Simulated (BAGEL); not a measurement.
**C3H5N (propanenitrile): B3LYP/6-31G(d) (density fitting with cc-pvqz-jkfit, spherical functions)**

What is the energy change on altering one bond length of C3H5N (propanenitrile) at B3LYP/6-31G* (density fitting with cc-pvqz-jkfit, spherical functions)? 

Program for the calculation: BAGEL 1.2.2.

**Measured values to compare with.**

NIST CCCBDB quotes, for the gas: dipole moment 4.02 D.

The runs below are set against these values where they give the same quantity.

### 1 Starting point

The species is C3H5N (9 atoms), meant as a singlet with charge 0. SMILES: `CCC#N`. Geometry: relaxed at PBE0-D4/def2-TZVP.

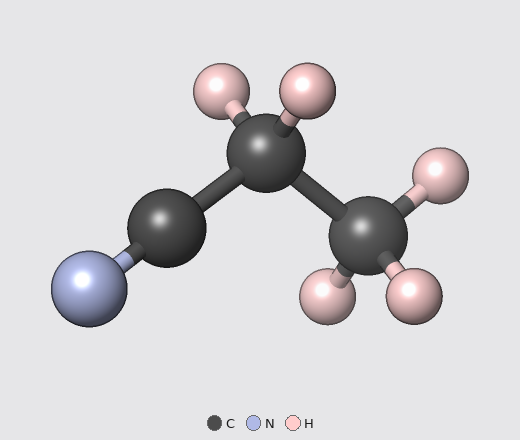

Viewed from a chosen angle; carbon dark grey, nitrogen light blue, hydrogen pink.

### 2 The energy at B3LYP/6-31G(d) (density fitting with cc-pvqz-jkfit, spherical functions)

File input.json:

```json
{ "bagel": [

{
  "title": "molecule",
  "basis": "6-31gs.json",
  "df_basis": "cc-pvqz-jkfit",
  "angstrom": true,
  "geometry": [
    { "atom": "C", "xyz": [      -0.406530,       0.827960,      -0.438170 ] },
    { "atom": "C", "xyz": [      -0.117130,      -0.318420,       0.526230 ] },
    { "atom": "C", "xyz": [       0.980750,      -1.159530,       0.075140 ] },
    { "atom": "N", "xyz": [       1.850440,      -1.812720,      -0.296990 ] },
    { "atom": "H", "xyz": [      -0.677880,       0.448780,      -1.424000 ] },
    { "atom": "H", "xyz": [      -1.233850,       1.430130,      -0.060230 ] },
    { "atom": "H", "xyz": [       0.466080,       1.472300,      -0.550620 ] },
    { "atom": "H", "xyz": [      -0.999220,      -0.953050,       0.650040 ] },
    { "atom": "H", "xyz": [       0.137320,       0.064530,       1.518590 ] }
  ]
},

{
  "title": "ks",
  "xc_func": "b3lyp"
},

{
  "title": "print",
  "file": "orbitals.molden",
  "orbitals": true
}

]}
```

The basis set 6-31G* is read from a file made from the Basis Set Exchange's data (not shown).

Launch:

```sh
$ BAGEL_NUM_THREADS=1 BAGEL input.json > input.out
```

The program printed:

```text
* using 1 threads per process

  ===============================================================
  ===============================================================

  *** Geometry ***

  { "atom" : "C", "xyz" : [     -0.768230,      1.564618,     -0.828021 ] },
  { "atom" : "C", "xyz" : [     -0.221344,     -0.601727,      0.994431 ] },
  { "atom" : "C", "xyz" : [      1.853349,     -2.191194,      0.141994 ] },
  { "atom" : "N", "xyz" : [      3.496825,     -3.425544,     -0.561230 ] },
  { "atom" : "H", "xyz" : [     -1.281008,      0.848071,     -2.690970 ] },
  { "atom" : "H", "xyz" : [     -2.331639,      2.702554,     -0.113818 ] },
  { "atom" : "H", "xyz" : [      0.880764,      2.782244,     -1.040521 ] },
  { "atom" : "H", "xyz" : [     -1.888252,     -1.801003,      1.228398 ] },
  { "atom" : "H", "xyz" : [      0.259497,      0.121944,      2.869719 ] },

  Number of auxiliary basis functions:      679

  Since a DF basis is specified, we compute 2- and 3-index integrals:
    o Being stored without compression. Storage requirement is 0.024 GB

  Number of basis functions:       66
  Number of electrons      :       30

    * METHOD: MOLECULE                             0.37

  *** Kohn-Sham DFT ***

    * Removing 16747 points whose weight is below 1.00e-10
    * Grid points: 117407

  === Nuclear Repulsion ===
   103.3563791315

       - DIIS with orbital gradients will be used.

  === KS iteration (b3lyp / 6-31gs.json) ===
      0       -138.53154415          0.16281000           0.24
      1       -116.67368199          0.18657999           0.23
      2       -120.77965327          0.23919242           0.23
      3       -154.94095225          0.12917116           0.23
      4       -171.16400739          0.05559295           0.23
      5       -167.60672582          0.08820581           0.23
      6       -171.96307276          0.01754088           0.23
      7       -172.01162048          0.01282181           0.23
      8       -172.04900092          0.00603517           0.23
      9       -172.06336644          0.00158632           0.23
     10       -172.06398268          0.00037868           0.23
     11       -172.06402410          0.00007207           0.23
     12       -172.06402534          0.00002626           0.23
     13       -172.06402551          0.00000965           0.23
     14       -172.06402554          0.00000203           0.23
     15       -172.06402554          0.00000056           0.23
     16       -172.06402554          0.00000019           0.24
     17       -172.06402554          0.00000005           0.23
     18       -172.06402554          0.00000002           0.23
     19       -172.06402554          0.00000001           0.24
    * SCF iteration converged.

    * Permanent dipole moment:
           (    1.142707,    -0.920375,    -0.416559) a.u.

    * METHOD: KS                                   5.16

    * METHOD: PRINT                                0.01

  ===============================================================
```

It took 5.7 s on 1 thread of Arm Neoverse V2, shared host; peak memory 0.37 GiB.

### 3 The distorted shape

File input.json:

```json
{ "bagel" : [

{
  "title" : "molecule",
  "basis" : "6-31gs.json",
  "df_basis" : "cc-pvqz-jkfit",
  "angstrom" : "true",
  "geometry" : [
    { "atom" : "C", "xyz" : [   -0.449931,    0.999881,   -0.582800 ] },
    { "atom" : "C", "xyz" : [   -0.117130,   -0.318420,    0.526230 ] },
    { "atom" : "C", "xyz" : [    0.980750,   -1.159530,    0.075140 ] },
    { "atom" : "N", "xyz" : [    1.850440,   -1.812720,   -0.296990 ] },
    { "atom" : "H", "xyz" : [   -0.721281,    0.620701,   -1.568630 ] },
    { "atom" : "H", "xyz" : [   -1.277251,    1.602051,   -0.204860 ] },
    { "atom" : "H", "xyz" : [    0.422679,    1.644221,   -0.695250 ] },
    { "atom" : "H", "xyz" : [   -0.999220,   -0.953050,    0.650040 ] },
    { "atom" : "H", "xyz" : [    0.137320,    0.064530,    1.518590 ] }
  ]
},
{ "title" : "ks", "xc_func" : "b3lyp" },
{ "title" : "print", "file" : "orbitals.molden", "orbitals" : "true" }

]}
```

The basis set 6-31G* is read from a file made from the Basis Set Exchange's data (not shown).

Launch:

```sh
$ BAGEL_NUM_THREADS=1 BAGEL input.json > input.out
```

The program printed:

```text
* using 1 threads per process

  ===============================================================
  ===============================================================

  *** Geometry ***

  { "atom" : "C", "xyz" : [     -0.850246,      1.889501,     -1.101332 ] },
  { "atom" : "C", "xyz" : [     -0.221344,     -0.601727,      0.994431 ] },
  { "atom" : "C", "xyz" : [      1.853349,     -2.191194,      0.141994 ] },
  { "atom" : "N", "xyz" : [      3.496825,     -3.425544,     -0.561230 ] },
  { "atom" : "H", "xyz" : [     -1.363024,      1.172955,     -2.964281 ] },
  { "atom" : "H", "xyz" : [     -2.413655,      3.027438,     -0.387129 ] },
  { "atom" : "H", "xyz" : [      0.798748,      3.107127,     -1.313832 ] },
  { "atom" : "H", "xyz" : [     -1.888252,     -1.801003,      1.228398 ] },
  { "atom" : "H", "xyz" : [      0.259497,      0.121944,      2.869719 ] },

  Number of auxiliary basis functions:      679

  Since a DF basis is specified, we compute 2- and 3-index integrals:
    o Being stored without compression. Storage requirement is 0.024 GB

  Number of basis functions:       66
  Number of electrons      :       30

    * METHOD: MOLECULE                             0.37

  *** Kohn-Sham DFT ***

    * Removing 16139 points whose weight is below 1.00e-10
    * Grid points: 118015

  === Nuclear Repulsion ===
    99.8222069330

       - DIIS with orbital gradients will be used.

  === KS iteration (b3lyp / 6-31gs.json) ===
      0       -135.39142378          0.16539086           0.25
      1       -105.52623543          0.15904128           0.23
      2       -130.34144608          0.22233750           0.23
      3       -151.31350211          0.12984023           0.23
      4       -164.81315407          0.09095713           0.23
      5       -171.67099202          0.03622689           0.23
      6       -171.20468426          0.05039435           0.23
      7       -172.01812556          0.01014711           0.23
      8       -172.03456162          0.00732099           0.23
      9       -172.04777353          0.00075791           0.24
     10       -172.04792292          0.00011030           0.23
     11       -172.04792617          0.00003581           0.24
     12       -172.04792644          0.00002190           0.24
     13       -172.04792660          0.00000223           0.24
     14       -172.04792660          0.00000146           0.23
     15       -172.04792660          0.00000040           0.23
     16       -172.04792660          0.00000007           0.23
     17       -172.04792660          0.00000002           0.23
     18       -172.04792660          0.00000000           0.23
    * SCF iteration converged.

    * Permanent dipole moment:
           (    1.159280,    -0.973596,    -0.375898) a.u.

    * METHOD: KS                                   4.95

    * METHOD: PRINT                                0.01

  ===============================================================
```

It took 5.7 s on 1 thread of Arm Neoverse V2, shared host; peak memory 0.37 GiB.

### 4 What came out

At B3LYP/6-31G* (density fitting with cc-pvqz-jkfit, spherical functions):

```
                                                         quantity          value
                                        first shape: total energy  -172.06403 Eh
                                       first shape: dipole moment         3.88 D
                                         first shape: HOMO energy       -8.78 eV
                                         first shape: LUMO energy        1.00 eV
                                       first shape: HOMO–LUMO gap        9.79 eV
                                    distorted shape: total energy  -172.04793 Eh
                                   distorted shape: dipole moment         3.96 D
                                     distorted shape: HOMO energy       -8.60 eV
                                     distorted shape: LUMO energy        0.65 eV
                                   distorted shape: HOMO–LUMO gap        9.25 eV
energy change with the C1–C2 bond stretched from 1.526 to 1.755 Å       0.438 eV
```

**Reading.** With the C1–C2 bond stretched from 1.526 to 1.755 Å the energy rises by 0.44 eV (42.3 kJ/mol). The first shape isn't relaxed at this level, so the change isn't measured from a minimum. Experiment gives 4.02 D for the dipole moment (NIST CCCBDB), so the computed value is 0.14 D (4 %) too low.
